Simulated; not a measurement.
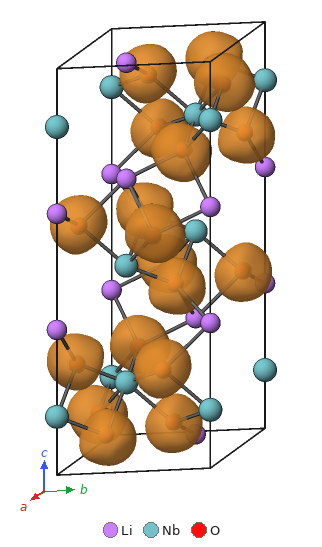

*LiNbO₃. Isosurface of the ELF at 0.6 (orange), seen slightly off an axis. Core shells and regions of very low density are left out. Sticks mark near contacts.*

Space group R-3.

Computed with DFT PBE+D3(BJ), scalar-relativistic, plane waves, PAW.

In a PAW calculation such maps are meaningful between the atoms, not at the nuclei.

Q: What do the ELF domains correspond to?

A: At this value the surface marks out 18 regions wrapped around O (the valence shell of each), counted in one cell of 30 atoms. Regions shared between cells count once. Along the contacts the grid gives the following. Nb–O (1.89 Å): the ELF peaks at about 0.80 in the valence shell of O, 0.6 Å from its nucleus, and drops to about 0.30 between the two atoms; no localised pair shows between them. Li–O (2.12 Å): the ELF peaks at about 0.85 in the valence shell of O, 0.6 Å from its nucleus, and falls to about 0 next to Li (an ionic contact with no shared pair).

Q: Does the calculation give a band gap?

A: It is gapped, with a Kohn–Sham gap of 4.0 eV on the k-point mesh, an upper bound to the gap of this method.

The PBE+D3(BJ) cell relaxation behind this (10 atoms in its input) needed 8.4 s of wall time on 2 threads of AMD EPYC 9R45 (Zen 5), with a peak memory of 0.57 GiB. Launch command: `dft run input.yaml --threads 2 --pin off --max-ram 5120MiB --backend cpu --events-out ev --progress --plain --runs-dir out`. The host was shared, so the time is rough. The program was a development build.
